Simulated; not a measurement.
BP

Input

```
crystal:
  lattice:
    - [0.0, 2.321140535, 2.2522225258]
    - [2.2522225258, 0.0, 2.2522225258]
    - [2.2522225258, 2.321140535, 0.0]
  atoms:
    - { symbol: B, position: [0.0, 0.0, 0.0] }
    - { symbol: P, position: [0.75, 0.75, 0.75] }
basis:
  ecutwfc: 520.0
kpoints:
  mp_grid: { grid: [12, 12, 12] }
hamiltonian:
  xc: pbesol
scf:
  occupations: { method: gaussian, width: 0.05 }
output:
  forces: true
  stress: true
  eigenvalues: true
  write_density: true
  write_potential: true
  elf: true
  volumetric_format: npy
```

Run with:

```sh
dft run input.yaml --threads 1 --pin off --max-ram 2048MiB --backend cpu --events-out ev --progress --plain --runs-dir out
```

Below, planes, directions and counts refer to the conventional cell (a = 3.19 Å, b = 3.19 Å, c = 4.64 Å, α = 90.00°, β = 90.00°, γ = 90.00°).

Space group I-4m2; computed pressure about −3 GPa in this cell.

Method: DFT PBEsol, scalar-relativistic, plane waves, PAW.

Core electrons are frozen (PAW), and the valence fields are smoothed inside the atomic spheres.

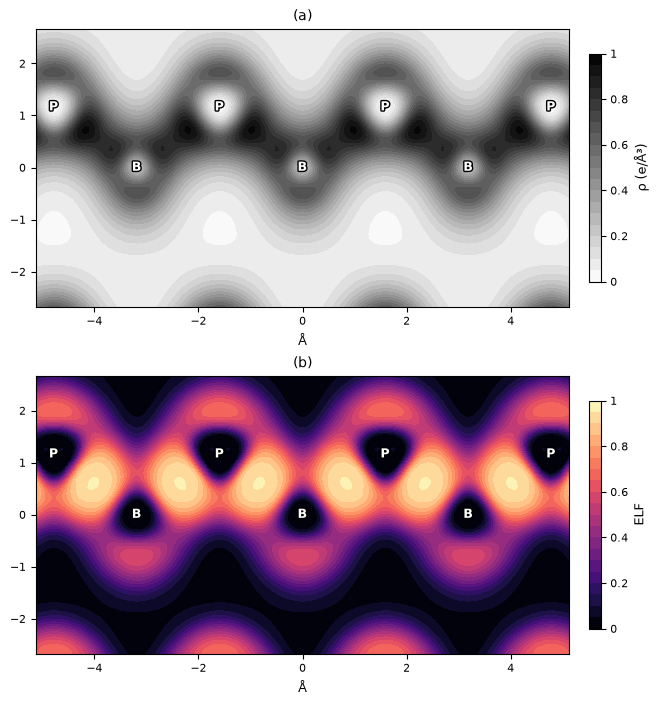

Figure 1. (a) valence pseudo-density; (b) electron localisation function on the (010) plane of the conventional cell.

> What do the fields say about this system?

Atoms in the plane: B and P. B–P (1.97 Å): ρ is about 0.88 e/Å³ halfway; the ELF peaks at about 0.95 between the atoms: a shared electron pair. Between the atoms the lowest density in this plane is 0.04 e/Å³.

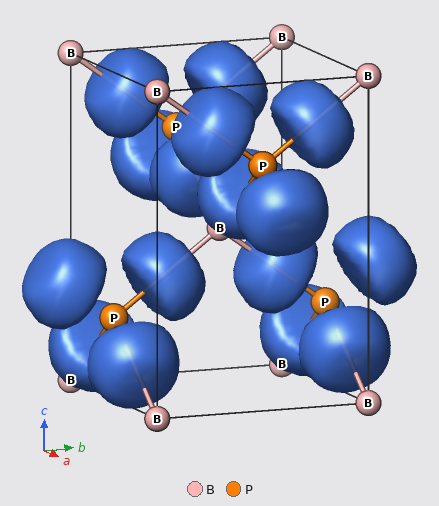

Figure 2. Isosurface of the ELF at 0.75 (blue), seen slightly off an axis. Core shells and regions of very low density are left out. Sticks mark near contacts.

> Identify the bonds, lone pairs and shells in this picture.

The ELF exceeds this value in eight regions between bonded B–P atoms (shared pairs), counted in one cell of 4 atoms. Regions shared between cells count once.

> Does the calculation give a band gap?

It is gapped, with a Kohn–Sham gap of 0.91 eV on the k-point mesh, an upper bound to the gap of this method.

Timing: the PBEsol single point behind this (2 atoms in its input) took 4.7 s of wall time on one thread of Arm Neoverse V2, with a peak memory of 0.34 GiB. The host was shared, so the time is rough. The program was a development build.
